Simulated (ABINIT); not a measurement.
# Beyond one shot: HgS (Cinnabar), part 3 of 3

How far does self-consistency move the gap of HgS (Cinnabar)?

ABINIT 10.8.3; PBE and many-body steps on it, plane waves. Known limits of the many-body steps: not at the basis limit; no spin-orbit coupling; coarse k mesh.

So far. Step 8 (evGW0, cycle 4): Against the cycle before, the gap moves by −0.002 eV. Step 11 (evGW, cycle 1): Against G0W0 in ABINIT (3×3×2 mesh, 303 bands, screening to 130.6 eV, Godby-Needs plasmon pole), the gap moves by +0.240 eV.

**13. Screening, 3×3×2 mesh, 303 bands, screening to 130.6 eV**

This step: RPA screening on PBE from quasiparticle energies, plane waves, norm-conserving pseudopotentials.

run.abi

```
acell 3*1.0 Angstrom
rprim 
  4.145000000008 -0.000000000002 0.000000000000
  -2.072500000002 3.589675298694 0.000000000000
  0.000000000000 0.000000000000 9.496000000000
ntypat 2
znucl 80 16
natom 6
typat 1 1 1 2 2 2
xred 
  0.719800000000 0.000000000000 0.666666666667
  0.000000000000 0.719800000000 0.333333333333
  0.280200000000 0.280200000000 0.000000000000
  0.488900000000 0.000000000000 0.166666666667
  0.000000000000 0.488900000000 0.833333333333
  0.511100000000 0.511100000000 0.500000000000
pp_dirpath "pseudos"
pseudos "Hg.upf, S.upf"
ecut 29
ngkpt 3 3 2
nshiftk 1
shiftk 0 0 0
kptopt 1
chksymbreak 0
istwfk *1
occopt 1
irdwfk 1
optdriver 3
nband 303
ecuteps 4.8
inclvkb 2
awtr 1
symchi 1
irdqps 1
gwcalctyp 10
nqptdm 5
qptdm 
  0.3333333333 0.0000000000 0.0000000000
  0.3333333333 0.3333333333 0.0000000000
  0.0000000000 0.0000000000 0.5000000000
  0.3333333333 0.0000000000 0.5000000000
  0.3333333333 0.3333333333 0.5000000000
indata_prefix "in"
outdata_prefix "out"
tmpdata_prefix "tmp"
```

mrgscr.stdin

```
2
merged
q0_SCR
out_SCR
1
```

On the command line:

```bash
> OMP_NUM_THREADS=1 mpirun -n 16 abinit run.abi > log; mrgscr < mrgscr.stdin
```

Log:

```text
.Version 10.8.3 of ABINIT. v10.8.2 released Aug 2026.

 Symmetries : space group P3_2 2 1 (#154); Bravais hP (primitive hexag.)
[... echo of the input left out ...]
== DATASET  1 ==================================================================
-   mpi_nproc: 16, omp_nthreads: 1 (-1 if OMP is not activated)

--- !DatasetInfo
iteration_state: {dtset: 1, }
dimensions: {natom: 6, nkpt: 6, mband: 303, nsppol: 1, nspinor: 1, nspden: 1, mpw: 7195, }
cutoff_energies: {ecut:  29.0, pawecutdg:  -1.0, }
[...]
q-point number  1        q = ( 0.333333, 0.000000, 0.000000) [r.l.u.]
--------------------------------------------------------------------------------
[... chi0 elements left out ...]
  Average fulfillment of the sum rule on Im[epsilon] for q-point    2 :     84.72  [%]

--------------------------------------------------------------------------------
  q-point number  2        q = ( 0.333333, 0.333333, 0.000000) [r.l.u.]
--------------------------------------------------------------------------------
[... chi0 elements left out ...]
  Average fulfillment of the sum rule on Im[epsilon] for q-point    3 :     82.15  [%]

 [... 3 further q-points ...]
```

Elapsed: 3.8 min, on 16 MPI ranks of Arm Neoverse N1, shared host; peak memory 6 GiB.

This step gave:

- plasma frequency: 27.59 eV
- plane waves in the screening matrix: 473

This screening reads the quasiparticle levels of the cycle before.

**14. evGW, cycle 2**

This step: evGW on PBE, plane waves, norm-conserving pseudopotentials.

Edit run.abi of step 13 so:

```diff
@@ -27,12 +27,10 @@
 irdwfk 1
-optdriver 3
+optdriver 4
 nband 303
-ecuteps 4.8
-inclvkb 2
-awtr 1
-symchi 1
-irdqps 1
 gwcalctyp 10
-nqptdm 5
-qptdm 
+ecutsigx 29
+symsigma 1
+nkptgw 6
+kptgw 
+  0.0000000000 0.0000000000 0.0000000000
   0.3333333333 0.0000000000 0.0000000000
@@ -42,2 +40,13 @@
   0.3333333333 0.3333333333 0.5000000000
+bdgw 
+  16 51
+  16 51
+  16 51
+  16 51
+  16 51
+  16 51
+ecuteps 4.8
+irdscr 1
+ppmodel 1
+irdqps 1
 indata_prefix "in"
```

On the command line:

```bash
> OMP_NUM_THREADS=1 mpirun -n 16 abinit run.abi > log
```

Log:

```text
.Version 10.8.3 of ABINIT. v10.8.2 released Aug 2026.

 Symmetries : space group P3_2 2 1 (#154); Bravais hP (primitive hexag.)
[... echo of the input left out ...]
== DATASET  1 ==================================================================
-   mpi_nproc: 16, omp_nthreads: 1 (-1 if OMP is not activated)

--- !DatasetInfo
iteration_state: {dtset: 1, }
dimensions: {natom: 6, nkpt: 6, mband: 303, nsppol: 1, nspinor: 1, nspden: 1, mpw: 7195, }
cutoff_energies: {ecut:  29.0, pawecutdg:  -1.0, }
[...]
.  kptgw no:  4; Maximum DeltaE = (   0.005   0.000) for band index:  8
.  kptgw no:  5; Maximum DeltaE = (  -0.000   0.002) for band index: 12
.  kptgw no:  6; Maximum DeltaE = (   0.006  -0.001) for band index: 10

== END DATASET(S) ==============================================================
================================================================================

 -outvars: echo values of variables after computation  --------
           etotal      0.0000000000E+00
            nband         303
             nkpt           6
          spgroup         154
 [... the other variables as echoed above ...]

 Calculation completed.
```

Wall time 14 min (16 MPI ranks); peak memory 11 GiB.

Numbers from this step:

- quasiparticle gap on the mesh: 2.552 eV
- gap of the density functional on the mesh: 1.441 eV
- k of the valence top: 0, 0, 0
- k of the conduction bottom: 0, 0, 0
- least direct quasiparticle gap on the computed points: 2.552 eV

Against the cycle before, the gap moves by +0.007 eV.

**15. Side by side**

Times are wall times on 16 MPI ranks of Arm Neoverse N1, shared host. The host was busy with other work, so they are no guide to cost. A run's time includes the screening step that it read.

```tsv
run	mesh	bands	screening cutoff (eV)	DFT gap (eV)	gap on the mesh (eV)	direct (eV)	ε∞ used	time
G0W0	3×3×2	303	130.6	1.441	2.305	2.305	8.53	5 min
evGW0, cycle 1	3×3×2	303	130.6	1.441	2.524	2.524	8.53	18 min
evGW0, cycle 2	3×3×2	303	130.6	1.441	2.382	2.382	8.53	18 min
evGW0, cycle 3	3×3×2	303	130.6	1.441	2.401	2.401	8.53	18 min
evGW0, cycle 4	3×3×2	303	130.6	1.441	2.399	2.399	8.53	18 min
evGW, cycle 1	3×3×2	303	130.6	1.441	2.545	2.545	7.19	18 min
evGW, cycle 2	3×3×2	303	130.6	1.441	2.552	2.552	7.02	19 min
```

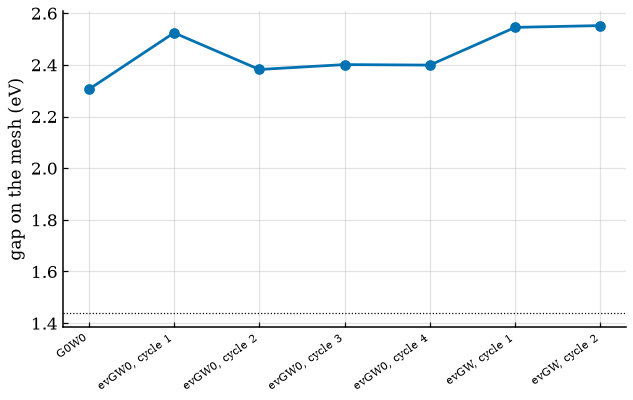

The gap through the cycles; the dotted line is the starting gap.

**16. What came out**

- G0W0: 2.305 eV
- evGW0, cycle 1: 2.524 eV
- evGW0, cycle 2: 2.382 eV
- evGW0, cycle 3: 2.401 eV
- evGW0, cycle 4: 2.399 eV
- evGW, cycle 1: 2.545 eV
- evGW, cycle 2: 2.552 eV
- known limits: not at the basis limit; no spin-orbit coupling; coarse k mesh

In words: Only the bands that the input lists are updated; the others, empty or deep, keep the functional's energies or take a rigid shift. The evGW loop starts from the last levels of evGW0, so its cycles and time come on top of those. evGW0 ends at 2.40 eV, +0.09 eV from G0W0, after 4 cycles that took 54 min beside the first screening; the last moved the gap by 0.002 eV. evGW ends at 2.55 eV, +0.25 eV from G0W0, after 2 cycles that took 37 min beside the first screening; the last moved the gap by 0.007 eV. The first cycle of evGW0 takes the full correction, without the factor Z, so it overshoots the one-shot value. Bands and cutoff are finite, so the gap is not at the basis limit. The miss can reach some tenths of an eV and take either sign; the mesh is an error of its own. The 3×3×2 mesh is coarse for this cell, which bears on the long-range parts of exchange and screening. In the updated screening the q = 0 part is built from Kohn-Sham bands under a rigid shift, the other q from the quasiparticle levels. The many-body steps are scalar-relativistic: spin-orbit coupling is not in them.

[Paths, hosts, dates, memory and timing lines, banners, echoed tables and standing remarks are left out of the program output.]

[Logs are printed without paths, hosts, clocks, repeated set-up lines and the standing remarks that a program may print on its own settings, such as how far it seeks lower states.]

[Runs of the session that timed out or met a known fault of the program may be left out.]

[Hosts, paths, dates, database ids (printed as entryN), source tags and the programs' standing remarks are cut or masked in the printed files.]

[G0W0 gaps are taken among the corrected bands and points alone; a level outside them can change the order at an edge.]

[Where the unnamed code stands beside ABINIT at settings called matched, ABINIT's density can come from a denser mesh and the files from another edition; pairs whose starting gaps differed by over 0.03 eV were left out, so agreement reads better than it is.]
